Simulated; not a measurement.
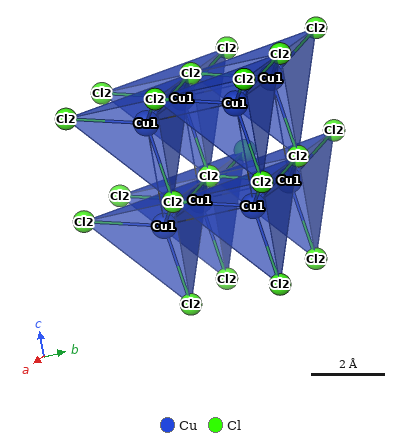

The structure as given in the input (polyhedral view of the cell of the calculation, seen slightly off an axis; polyhedra are completed across the faces of the cell; atoms are numbered from 1 in the order of the input).

## CuCl: a changed input and its effect

System: CuCl (2 atoms in the cell).
Method of the first run: DFT, PBE, plane waves, PAW, no spin polarisation.

The structure derives from a Materials Project entry. The geometry comes from this level: PBE. Text and figures count atoms from 1; the logs count them from 0 in places.

Input file, the first run:
```yaml
crystal:
  lattice:
    - [1.8787098885, 1.0846736599, 3.0674639165]
    - [-1.8787098885, 1.0846736599, 3.0674639165]
    - [0.0, -2.1693473198, 3.0674639165]
  atoms:
    - { symbol: Cu, position: [0.9914598112, 0.9914598112, 0.9914598112] }
    - { symbol: Cl, position: [0.2415401888, 0.2415401888, 0.2415401888] }
kpoints:
  mp_grid: { grid: [6, 6, 6] }
hamiltonian:
  xc: pbe
scf:
  occupations: { method: fixed }
  n_extra_bands: 4
output:
  forces: true
  stress: true
  eigenvalues: true
```

Command:
```bash
dft run input.yaml --threads 2 --pin off --max-ram 2764MiB --backend cpu --events-out ev --progress --plain --runs-dir out
```

Hardware: 2 threads of Arm Neoverse V2, 24 GiB of memory available, shared host.

Output, shortened to warnings, some set-up lines, iterations and results (the first run):
```
Basis set: ecut = 420 eV, 725 PW (Γ), exchange–correlation on 54×54×54 points (8 copies of the dense FFT grid, shifted against one another)
Symmetry: 6 space group operations
k-points: 32 of 216 (time reversal used)
Initial density: superposition of atomic densities (neutral atoms: chi_scale 0, normalization atom), corrected by the library's trained network
[...]
SCF iter   1: F=—  HF=-7705.404907 eV  |F-HF|=—  |Δ(HF+E_count)|=         —  Δρ=9.80e-4  dr2=2.55e-4  ethr=1.77e-3  ⟨swp⟩=5.1  Hψ=2416  notcnv=0  defer=60
SCF iter   2: F=—  HF=-7705.405157 eV  |F-HF|=—  |Δ(HF+E_count)|=   2.49e-4  Δρ=1.02e-3  dr2=2.34e-4  ethr=9.80e-7  ⟨swp⟩=3.0  Hψ=1387  notcnv=0  defer=62
SCF iter   3: F=—  HF=-7705.405119 eV  |F-HF|=—  |Δ(HF+E_count)|=   3.80e-5  Δρ=4.77e-4  dr2=4.90e-5  ethr=8.99e-7  ⟨swp⟩=3.0  Hψ=1025  notcnv=0  defer=63
SCF iter   4: F=—  HF=-7705.405143 eV  |F-HF|=—  |Δ(HF+E_count)|=   2.48e-5  Δρ=2.28e-4  dr2=1.15e-5  ethr=1.88e-7  ⟨swp⟩=2.0  Hψ=874  notcnv=0  defer=61
SCF iter   5: F=—  HF=-7705.405142 eV  |F-HF|=—  |Δ(HF+E_count)|=   1.62e-6  Δρ=1.58e-4  dr2=4.87e-6  ethr=4.41e-8  ⟨swp⟩=1.0  Hψ=544  notcnv=0  defer=62
SCF iter   6: F=—  HF=-7705.405141 eV  |F-HF|=—  |Δ(HF+E_count)|=   8.52e-7  Δρ=6.08e-5  dr2=7.23e-7  ethr=1.87e-8  ⟨swp⟩=2.2  Hψ=755  notcnv=0  defer=62
SCF iter   7: F=-7705.405141 eV  HF=-7705.405141 eV  |F-HF|=2.65e-10  |Δ(HF+E_count)|=   1.20e-7  Δρ=1.26e-6  dr2=2.88e-10  ethr=3.85e-10  ⟨swp⟩=6.0  Hψ=2785  notcnv=0
SCF 1 converged in 7 iterations: F = -7705.405141 eV  dr2 = 2.88e-10
SCF converged after 7 iterations
Free energy (F): -7705.405141 eV
Harris-Foulkes:  -7705.405141 eV  (|F-HF|=2.65e-10)
Internal energy: -7705.405141 eV  (E = F + TS)
E sigma→0 (E₀):  -7705.405141 eV
Fermi energy:    8.124593 eV
--- Per-component energies (eV) ---
  E_band       = -504.015168
  E_kinetic    = 462.963995
  E_local      = -5780.763392  (includes V_loc(G=0)·N_el)
  E_nonlocal   = 435.647769
  E_hartree    = 2544.410700
  E_xc         = -194.563317
  E_vxc        = -234.849203  (∫ρ·V_xc dr)
  E_paw        = -2336.943621  (= ΣΔE_a)
  E_vpaw       = -475.835366  (= ΣTr[D̂ρ^β])
  E_aug_tail   = 0.000310  (compensation charges beyond the density's cutoff)
  E_ewald      = -2836.157584
  E_smearing   = -0.000000  (= −TS)
  E_closure    = 0.000000  (closes the sum)
  Σ components = -7705.405141   (vs F -7705.405141, Δ=0.00e0)
--- Forces (eV/Å), atoms counted from 1 ---
  atom   1  Cu     0.00000000     0.00000000     0.00097150
  atom   2  Cl     0.00000000     0.00000000    -0.00096761
  max |Σ_I F_I| component: 3.89e-6 eV/Å
--- Stress (GPa, compression-positive) ---
        3.532993      -0.000000       0.000000
       -0.000000       3.532993       0.000000
        0.000000       0.000000       3.522609
  P = ⅓ Tr σ = 3.5295 GPa (35.295 kbar)
```

For the second run the input was changed thus:
```diff
-    - [1.8787098885, 1.0846736599, 3.0674639165]
-    - [-1.8787098885, 1.0846736599, 3.0674639165]
-    - [0.0, -2.1693473198, 3.0674639165]
+    - [1.9178608923, 1.1072775024, 3.1313877251]
+    - [-1.9178608923, 1.1072775024, 3.1313877251]
+    - [0.0, -2.2145550049, 3.1313877251]
```

Predict how the results change.

With the same functional and potentials, the second run lies 12.4 meV per atom lower. The gap on the mesh goes from 0.64 to 0.52 eV. The pressure goes from 3.53 to 0.00 GPa. The volume per atom goes from 18.75 to 19.95 Å³. The cell is scaled evenly with the atoms at fixed fractional positions, so −ΔP/Δ ln V estimates the bulk modulus midway between the two volumes: about 57 GPa. The number of SCF iterations is the same. The plane waves at Γ go from 725 to 749.

Output, shortened to warnings, some set-up lines, iterations and results (the second run):
```
Basis set: ecut = 420 eV, 749 PW (Γ), exchange–correlation on 54×54×54 points (8 copies of the dense FFT grid, shifted against one another)
Symmetry: 6 space group operations
k-points: 32 of 216 (time reversal used)
Initial density: superposition of atomic densities (neutral atoms: chi_scale 0, normalization atom), corrected by the library's trained network
[...]
SCF iter   1: F=—  HF=-7705.429658 eV  |F-HF|=—  |Δ(HF+E_count)|=         —  Δρ=5.84e-4  dr2=5.83e-5  ethr=1.77e-3  ⟨swp⟩=5.0  Hψ=2414  notcnv=0  defer=60
SCF iter   2: F=—  HF=-7705.429881 eV  |F-HF|=—  |Δ(HF+E_count)|=   2.24e-4  Δρ=5.78e-4  dr2=7.82e-5  ethr=2.24e-7  ⟨swp⟩=3.0  Hψ=1434  notcnv=0  defer=62
SCF iter   3: F=—  HF=-7705.429886 eV  |F-HF|=—  |Δ(HF+E_count)|=   5.27e-6  Δρ=3.84e-4  dr2=3.23e-5  ethr=2.24e-7  ⟨swp⟩=2.0  Hψ=956  notcnv=0  defer=63
SCF iter   4: F=—  HF=-7705.429902 eV  |F-HF|=—  |Δ(HF+E_count)|=   1.54e-5  Δρ=1.61e-4  dr2=6.39e-6  ethr=1.24e-7  ⟨swp⟩=2.0  Hψ=802  notcnv=0  defer=63
SCF iter   5: F=—  HF=-7705.429906 eV  |F-HF|=—  |Δ(HF+E_count)|=   4.48e-6  Δρ=1.15e-4  dr2=2.90e-6  ethr=2.46e-8  ⟨swp⟩=2.1  Hψ=740  notcnv=0  defer=63
SCF iter   6: F=—  HF=-7705.429906 eV  |F-HF|=—  |Δ(HF+E_count)|=   2.29e-7  Δρ=5.76e-5  dr2=7.08e-7  ethr=1.11e-8  ⟨swp⟩=2.1  Hψ=802  notcnv=0  defer=63
SCF iter   7: F=-7705.429906 eV  HF=-7705.429906 eV  |F-HF|=3.07e-9  |Δ(HF+E_count)|=   1.30e-7  Δρ=5.01e-6  dr2=5.04e-9  ethr=3.85e-10  ⟨swp⟩=6.8  Hψ=2823  notcnv=0
SCF 1 converged in 7 iterations: F = -7705.429906 eV  dr2 = 5.04e-9
SCF converged after 7 iterations
Free energy (F): -7705.429906 eV
Harris-Foulkes:  -7705.429906 eV  (|F-HF|=3.07e-9)
Internal energy: -7705.429906 eV  (E = F + TS)
E sigma→0 (E₀):  -7705.429906 eV
Fermi energy:    7.280769 eV
--- Per-component energies (eV) ---
  E_band       = -520.437169
  E_kinetic    = 461.880769
  E_local      = -5880.643385  (includes V_loc(G=0)·N_el)
  E_nonlocal   = 436.852705
  E_hartree    = 2586.787980
  E_xc         = -193.853105
  E_vxc        = -233.862224  (∫ρ·V_xc dr)
  E_paw        = -2338.194679  (= ΣΔE_a)
  E_vpaw       = -478.247663  (= ΣTr[D̂ρ^β])
  E_aug_tail   = 0.000380  (compensation charges beyond the density's cutoff)
  E_ewald      = -2778.260571
  E_smearing   = -0.000000  (= −TS)
  E_closure    = 0.000000  (closes the sum)
  Σ components = -7705.429906   (vs F -7705.429906, Δ=0.00e0)
--- Forces (eV/Å), atoms counted from 1 ---
  atom   1  Cu     0.00000000    -0.00000000     0.00060888
  atom   2  Cl     0.00000000     0.00000000    -0.00060730
  max |Σ_I F_I| component: 1.58e-6 eV/Å
--- Stress (GPa, compression-positive) ---
       -0.001027      -0.000000       0.000000
        0.000000      -0.001027       0.000000
       -0.000000       0.000000      -0.004385
  P = ⅓ Tr σ = -0.0021 GPa (-0.021 kbar)
```

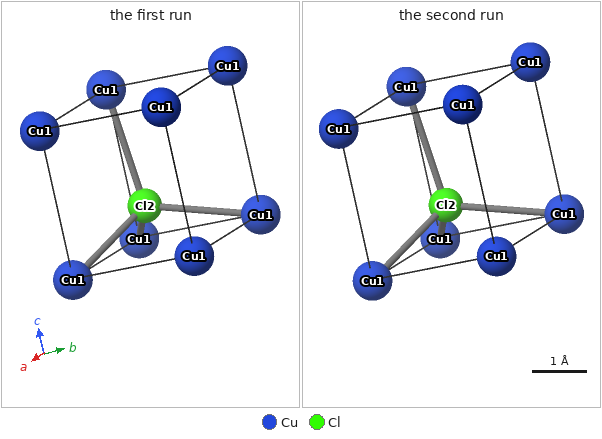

The two input geometries at one scale (ball-and-stick view of the cell of the calculation, seen slightly off an axis). No atom moves by more than 0.005 Å relative to the cell. Cell: a = b = c 3.757 → 3.835 Å (+2.1 %). Volume +6.4 %. Among the contacts that change: Cu1–Cl2 2.301 → 2.349 Å.

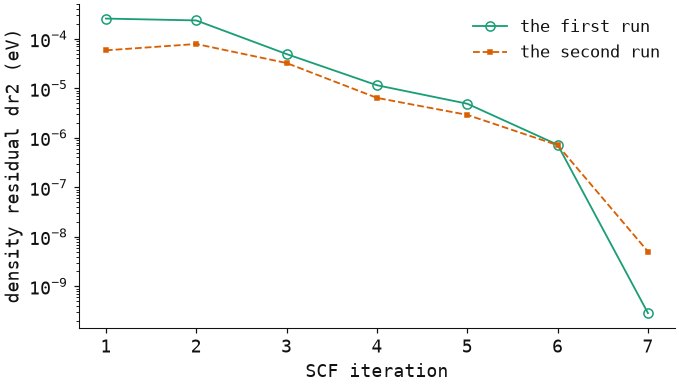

Convergence of the two runs: density residual dr2 against the SCF iteration. The first run takes 7 iterations in all, and the second run takes 7.

The two runs side by side:

```tsv
quantity	the first run	the second run
outcome	converged	converged
free energy per atom (eV)	−3852.7026	−3852.7150
gap on the mesh (eV)	0.64	0.52
pressure (GPa)	3.53	0.00
volume per atom (Å³)	18.75	19.95
largest force (eV/Å)	0.001	0.001
SCF iterations	7	7
irreducible k-points	32	32
plane waves at Γ	725	749
wall time (shared host)	1.1 s	1.1 s
```
